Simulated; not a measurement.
## Run report: Si₃H₄, single-point calculation

Si₃H₄, computed with RKS B3LYP-D4/def2-TZVPP.

The geometry comes from this level: PBE0-D4/def2-TZVP.

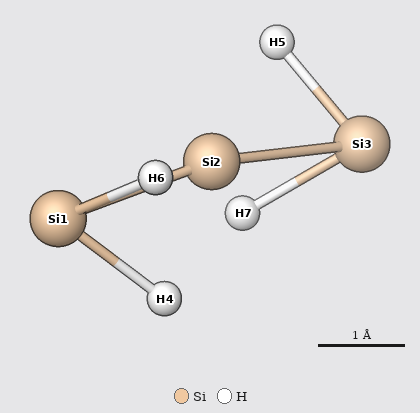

*The structure as given in the input (ball-and-stick view, seen at a tilt; atoms are numbered from 1 in the order of the input).*

Bond lengths as drawn: H–Si 1.56 to 1.65 Å and Si–Si 2.21 Å.

The input
```yaml
crystal:
  periodic: [false, false, false]
  atoms:
    - {symbol: Si, position_ang: [-2.328747, -1.744660, -0.955252]}
    - {symbol: Si, position_ang: [-0.822933, -0.346137, -0.139533]}
    - {symbol: Si, position_ang: [0.956684, 0.618833, 0.749576]}
    - {symbol: H, position_ang: [-1.265365, -2.033690, 0.269367]}
    - {symbol: H, position_ang: [0.547500, 1.248474, -0.616924]}
    - {symbol: H, position_ang: [-2.907859, -0.808506, 0.149285]}
    - {symbol: H, position_ang: [0.925818, -0.726261, -0.202293]}
basis:
  gaussian: {orbitals: def2-TZVPP}
hamiltonian: {xc: {name: B3LYP}, dispersion: d4}
```

Command:
```bash
dft run in.yaml --threads 2 --pin off --events-out ev --progress --plain --max-ram 4352MiB
```

Log
```
Functional definition: B3LYP
  name "B3LYP"
  cite "Stephens, Devlin, Chabalowski & Frisch, J. Phys. Chem. 98, 11623 (1994) doi:10.1021/j100096a001"
  cite "Becke, Phys. Rev. A 38, 3098 (1988) doi:10.1103/PhysRevA.38.3098"
  cite "Lee, Yang & Parr, Phys. Rev. B 37, 785 (1988) doi:10.1103/PhysRevB.37.785"
  cite "Vosko, Wilk & Nusair, Can. J. Phys. 58, 1200 (1980) doi:10.1139/p80-159"
  parameter a0 = 0.2
  parameter ax = 0.72
  parameter ac = 0.81
  exchange = (1 - a0 - ax)*slater_x + ax*b88_x + a0*exact_x
  correlation = (1 - ac)*vwn_rpa_c + ac*lyp_c
1109 factors; their error is unknown
mean field evaluation 1: about -23695.0345 eV, gradient 2.2e1 eV
mean field evaluation 2: about -23695.3891 eV, gradient 2.2e1 eV
mean field evaluation 4: about -23696.8802 eV, gradient 1.5e0 eV
mean field evaluation 8: about -23696.8875 eV, gradient 1.7e-2 eV
mean field evaluation 16: about -23696.9156 eV, gradient 3.9e-5 eV
mean field -23696.91555216 eV, -870.8455841955 hartree, gradient 3.9e-5 eV, S^2 0.000000; 0 other end points of the search recorded, 0 dependent functions left out
reference -23696.91580398 eV, -870.8455934497 hartree; 23, 23 occupied and 159, 159 virtual orbitals, 1109 factors
Total energy: -23697.25993325 eV, -870.8582399672 hartree
```

Summary

- outcome: converged
- total energy: −23697.2599 eV
- mean-field energy: −23696.9158 eV
- dispersion energy: −0.3441 eV
- SCF solution under orbital rotations: stable
- hardware: 2 threads of Arm Neoverse V1, 23 GiB of memory available, shared host
- wall time: 2.8 s (CPU time 5.4 s)
- peak memory: 0.3 GiB
